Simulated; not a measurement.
**Single-point calculation, with input and output: CaCu5**

- system: CaCu5 (6 atoms in the cell)
- method: DFT PBE, scalar-relativistic, plane waves, PAW, no spin polarisation

The structure derives from a Materials Project entry. Figures and captions count atoms from 1; the log counts them from 0 in places.

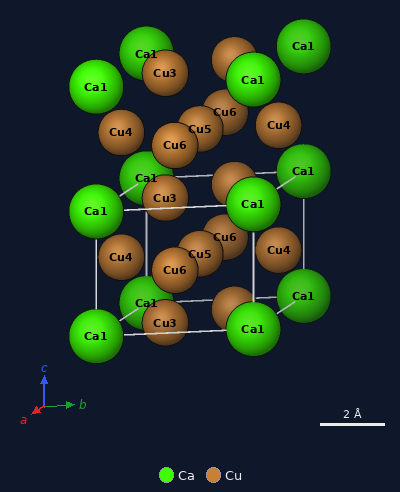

*The structure as given in the input (spheres-only view of the cell of the calculation, repeated 1 × 1 × 2, seen slightly off an axis; atoms are numbered from 1 in the order of the input).*

The input
```yaml
crystal:
  lattice:
    - [5.0456281923, 0.0, 0.0]
    - [-2.5228140961, 4.3696421925, 0.0]
    - [0.0, 0.0, 4.01737319]
  atoms:
    - { symbol: Ca, position: [0.0, 0.0, 0.0] }
    - { symbol: Cu, position: [0.33333333, 0.66666667, 0.0] }
    - { symbol: Cu, position: [0.66666667, 0.33333333, 0.0] }
    - { symbol: Cu, position: [0.5, 0.0, 0.5] }
    - { symbol: Cu, position: [0.5, 0.5, 0.5] }
    - { symbol: Cu, position: [0.0, 0.5, 0.5] }
basis:
  ecutwfc: 420
kpoints:
  mp_grid: { grid: [6, 6, 4] }
hamiltonian:
  xc: pbe
scf:
  occupations: { method: gaussian, width: 0.1 }
output:
  forces: true
  stress: true
  eigenvalues: true
```

Machine: 1 thread of AMD EPYC (Zen 3), 176 GiB of memory available, shared host.

Run as:
```bash
dft run input.yaml --threads 1 --pin off --max-ram 2560MiB --backend cpu --events-out ev --progress --plain --runs-dir out
```

What the program printed
```
Engine: dft, x86_64-unknown-linux-gnu
Pseudopotentials: kind: paw
Pseudopotential: Ca, paw, valence charge 10, recommended cutoff 420 eV (normal), Ca.paw
Pseudopotential: Cu, paw, valence charge 19, recommended cutoff 420 eV (normal), Cu.paw
Functional definition: PBE
  parameter kappa = 0.804
  parameter beta = 0.06672455060314922
  exchange = pbe_x(kappa = kappa, mu = beta*pi^2/3)
  correlation = pbe_c(beta = beta)
Crystal: 6 atoms, lattice volume = 88.573 Å³
Basis set: ecut = 420 eV, 1723 PW (Γ), exchange–correlation on 72×72×54 points (8 copies of the dense FFT grid, shifted against one another)
Bands: 63, of which v1, the nominal top of the filled ones, is band 53 counted from 1 (52 counted from 0)
Symmetry: 24 space group operations
Space group: P6/mmm (ITA 191), of the structure as read, at distance tolerance 4.5e-5 Å
k-points: 21 of 144
Non-local potential: Ca, projectors of the file, l = 0: 3, l = 1: 2, l = 2: 2
Non-local potential: Cu, projectors of the file, l = 0: 3, l = 1: 2, l = 2: 3, l = 3: 1
PAW form: soft (Blöchl's): semilocal exchange-correlation on the pseudo side does not see the compensation charge
PAW one-centre angular grid: Ca, 110 points (default); XC on 64 Gauss nodes
PAW one-centre angular grid: Cu, 590 points (default); XC on 64 Gauss nodes
Initial density: superposition of atomic densities (neutral atoms: chi_scale 0, normalization atom), corrected by the library's trained network
Initial wavefunctions: pseudopotential atomic-orbital guess
Functional: x = pbe(κ = 0.804, μ = 0.2195149727645171), c = pbe(β = 0.06672455060314922)
SCF iter   1: F=—  HF=-34943.498200 eV  |F-HF|=—  |Δ(HF+E_count)|=         —  Δρ=4.87e-3  dr2=2.66e-2  ethr=1.77e-3  ⟨swp⟩=7.0  Hψ=5321  notcnv=0  defer=8
preconditioner: auto → LDOS  [insulator: Δε(μ)=0.100 eV  Ē_g=9.107 eV  σ=0.100 eV  W_gap=0.52  n_scr=26 (ndim 8)  ℏωp=31.3 eV  f_vac=0.015  D(μ)=2.45/eV (n_scr^D=20)  ε∞_Penn≈12.8  β→1.0]
SCF iter   2: F=—  HF=-34943.508152 eV  |F-HF|=—  |Δ(HF+E_count)|=   9.95e-3  Δρ=1.05e-2  dr2=6.24e-2  ethr=2.54e-5  ⟨swp⟩=2.0  Hψ=2324  notcnv=0  defer=54
SCF iter   3: F=—  HF=-34943.500921 eV  |F-HF|=—  |Δ(HF+E_count)|=   7.23e-3  Δρ=5.74e-3  dr2=1.58e-2  ethr=2.54e-5  ⟨swp⟩=2.0  Hψ=2501  notcnv=0  defer=54
SCF iter   4: F=—  HF=-34943.496861 eV  |F-HF|=—  |Δ(HF+E_count)|=   4.06e-3  Δρ=8.24e-4  dr2=3.48e-4  ethr=1.51e-5  ⟨swp⟩=2.0  Hψ=1785  notcnv=0  defer=54
SCF iter   5: F=—  HF=-34943.496799 eV  |F-HF|=—  |Δ(HF+E_count)|=   6.18e-5  Δρ=7.23e-4  dr2=2.82e-4  ethr=3.31e-7  ⟨swp⟩=2.0  Hψ=2280  notcnv=0  defer=18
automatic band count: iteration 5 solves 62 bands in place of 63: the levels show a gap, and the empty bands left out lie too high to hold charge; the band table lists the bands solved (type scf.n_extra_bands for more)
SCF iter   6: F=—  HF=-34943.496757 eV  |F-HF|=—  |Δ(HF+E_count)|=   4.24e-5  Δρ=5.49e-5  dr2=3.39e-6  ethr=2.69e-7  ⟨swp⟩=2.0  Hψ=1744  notcnv=0  defer=17
SCF iter   7: F=—  HF=-34943.496730 eV  |F-HF|=—  |Δ(HF+E_count)|=   2.73e-5  Δρ=1.22e-5  dr2=9.34e-8  ethr=9.52e-11  ⟨swp⟩=6.2  Hψ=6174  notcnv=0
SCF iter   8: F=-34943.496730 eV  HF=-34943.496730 eV  |F-HF|=7.18e-9  |Δ(HF+E_count)|=   3.44e-9  Δρ=3.24e-6  dr2=6.70e-9  ethr=8.89e-11  ⟨swp⟩=2.0  Hψ=3904  notcnv=0
SCF 1 converged in 8 iterations: F = -34943.496730 eV  dr2 = 6.70e-9
  greatest PAW one-centre occupation: 1.000 electrons in one spin orbital (limit 2), on the Cu atom at site 4 (counted from 0), in its partial waves of l = 0
```

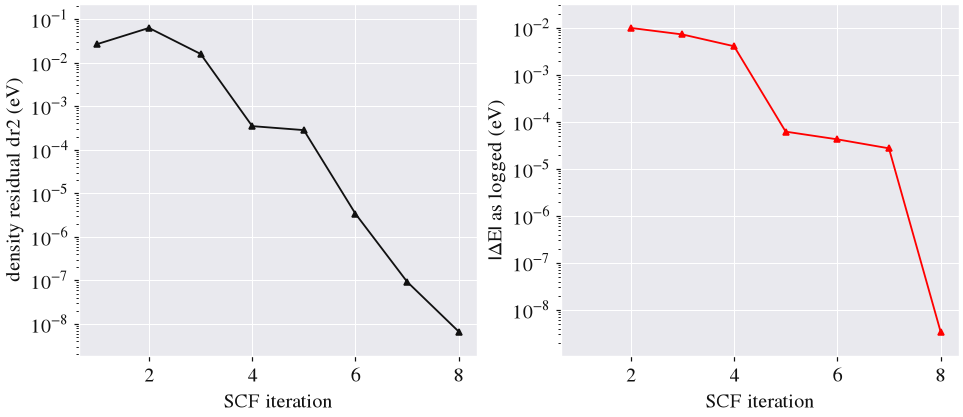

*Convergence of the self-consistent field: density residual dr2 and size of the energy change against the SCF iteration.*

The residual comes down, with one marked jump up, by a factor of about 2.5, at step 2.

```
SCF converged after 8 iterations
Free energy (F): -34943.496730 eV
Harris-Foulkes:  -34943.496730 eV  (|F-HF|=7.18e-9)
Internal energy: -34943.483835 eV  (E = F + TS)
E sigma→0 (E₀):  -34943.490282 eV
Entropy (-TS):   -0.012895 eV (-2.149 meV/atom)
Fermi energy:    13.706678 eV
--- Per-component energies (eV) ---
  E_band       = -2179.982053
  E_kinetic    = 1780.514559
  E_local      = -25089.104779  (includes V_loc(G=0)·N_el)
  E_nonlocal   = 2005.026139
  E_hartree    = 11093.715138
  E_xc         = -586.259254
  E_vxc        = -750.606759  (∫ρ·V_xc dr)
  E_paw        = -9166.924586  (= ΣΔE_a)
  E_vpaw       = -2313.236217  (= ΣTr[D̂ρ^β])
  E_aug_tail   = 0.001327  (compensation charges beyond the density's cutoff)
  E_ewald      = -14980.452379
  E_smearing   = -0.012895  (= −TS)
  E_closure    = -0.000000  (closes the sum)
  Σ components = -34943.496730   (vs F -34943.496730, Δ=0.00e0)
--- Forces (eV/Å), atoms counted from 1 ---
  atom   1  Ca     0.00000000     0.00000000     0.00000000
  atom   2  Cu     0.00000000     0.00000000     0.00000000
  atom   3  Cu    -0.00000000    -0.00000000    -0.00000000
  atom   4  Cu    -0.00000000     0.00000000     0.00000000
  atom   5  Cu    -0.00000000     0.00000000     0.00000000
  atom   6  Cu    -0.00000000    -0.00000000     0.00000000
  max |Σ_I F_I| component: 1.16e-17 eV/Å
--- Stress (GPa, compression-positive) ---
        2.571429      -0.000000       0.000000
        0.000000       2.571429       0.000000
        0.000000       0.000000       5.691939
  P = ⅓ Tr σ = 3.6116 GPa (36.116 kbar)
--- Band table (eV; the first three rows and the last of 21) ---
  k-point 0: bands = ["-99.0355", "-99.0236", "-99.0207", "-99.0207", "-99.0180", "-56.4540", "-56.4447", "-56.4244", "-56.4244", "-56.3998", "-56.3941", "-56.3941", "-56.3885", "-56.3885", "-56.3788", "-56.3771", "-56.3771", "-56.3518", "-56.3518", "-56.3328", "-27.0307", "-8.0870", "-8.0870", "-8.0748", "5.3409", "8.8304", "9.6216", "9.6216", "9.7169", "9.7169", "9.7565", "9.8276", "9.8818", "9.8818", "10.0324", "10.5054", "10.5054", "10.6710", "10.6710", "11.0857", "11.0857", "11.1470", "11.3052", "11.3577", "11.3577", "11.4892", "11.4892", "12.0584", "12.1186", "12.1186", "13.3752", "14.2506", "14.2506", "14.3106", "15.0934", "15.0934", "15.6105", "17.9816", "17.9816", "19.8296", "20.1623", "20.1623"]
  k-point 1: bands = ["-99.0331", "-99.0236", "-99.0207", "-99.0207", "-99.0203", "-56.4641", "-56.4367", "-56.4218", "-56.4218", "-56.4118", "-56.4118", "-56.3876", "-56.3876", "-56.3803", "-56.3788", "-56.3594", "-56.3594", "-56.3552", "-56.3552", "-56.3503", "-27.0289", "-8.1090", "-8.0838", "-8.0838", "5.9618", "8.8656", "9.1076", "9.4342", "9.4342", "9.8566", "9.8566", "9.8597", "10.0294", "10.0294", "10.5012", "10.5012", "10.6809", "10.6809", "10.9321", "11.0360", "11.2918", "11.3780", "11.3780", "11.3781", "11.3781", "11.6698", "11.6698", "11.6922", "11.6922", "11.8740", "12.0585", "13.4273", "14.1241", "14.1241", "14.9105", "14.9105", "17.0643", "18.6725", "18.6725", "19.4428", "19.4428", "19.8094"]
  k-point 2: bands = ["-99.0289", "-99.0245", "-99.0236", "-99.0207", "-99.0207", "-56.4770", "-56.4217", "-56.4217", "-56.4191", "-56.4191", "-56.4012", "-56.3864", "-56.3864", "-56.3860", "-56.3788", "-56.3673", "-56.3592", "-56.3592", "-56.3495", "-56.3495", "-27.0271", "-8.1429", "-8.0807", "-8.0807", "7.3126", "8.0575", "8.8464", "9.3029", "9.3029", "9.8414", "9.9622", "9.9622", "10.2614", "10.2614", "10.6035", "10.6138", "10.6138", "10.6878", "10.6878", "10.7162", "11.0121", "11.0121", "11.2785", "11.3952", "11.3952", "11.6437", "11.6437", "11.7234", "12.0586", "12.0686", "12.0686", "13.5303", "13.8974", "13.8974", "14.7049", "14.7049", "18.1420", "18.5303", "18.5303", "18.7433", "19.8451", "19.8451"]
  k-point 20: bands = ["-99.0248", "-99.0248", "-99.0241", "-99.0241", "-99.0207", "-56.4407", "-56.4407", "-56.4221", "-56.4111", "-56.4111", "-56.4094", "-56.3947", "-56.3947", "-56.3857", "-56.3690", "-56.3660", "-56.3660", "-56.3607", "-56.3607", "-56.3498", "-27.0266", "-8.1395", "-8.0877", "-8.0877", "8.7736", "8.7736", "9.0261", "9.0261", "9.4687", "9.6765", "9.9798", "10.1316", "10.1316", "10.1781", "10.1781", "10.5332", "10.5332", "10.5968", "10.5968", "10.7207", "10.8993", "11.0877", "11.2393", "11.2393", "11.2738", "11.3743", "11.4209", "11.4209", "11.6052", "11.8667", "11.8667", "12.5670", "12.5670", "13.6501", "13.7520", "17.3938", "17.3938", "17.4661", "17.4661", "18.8805", "21.4334", "21.4963"]
```

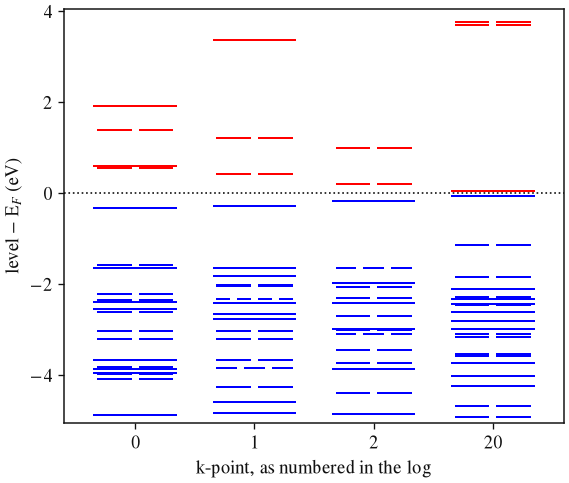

*Kohn–Sham levels near the Fermi level (dotted) at the few k-points that the log prints; levels within 0.02 eV of each other stand side by side.*

The system is metallic on the full mesh.

Key numbers

| quantity | value |
| --- | --- |
| outcome | converged |
| space group (tolerance 0.01 Å) | P6/mmm (191) |
| electrons treated | 105 |
| free energy | −34943.4967 eV |
| Fermi energy | 13.707 eV |
| gap on the k-point mesh | none (metallic) |
| pressure | 3.61 GPa |
| largest force (length of the vector) | under 0.001 eV/Å |
| wall time | 6.9 s |
| peak memory | 0.46 GiB |
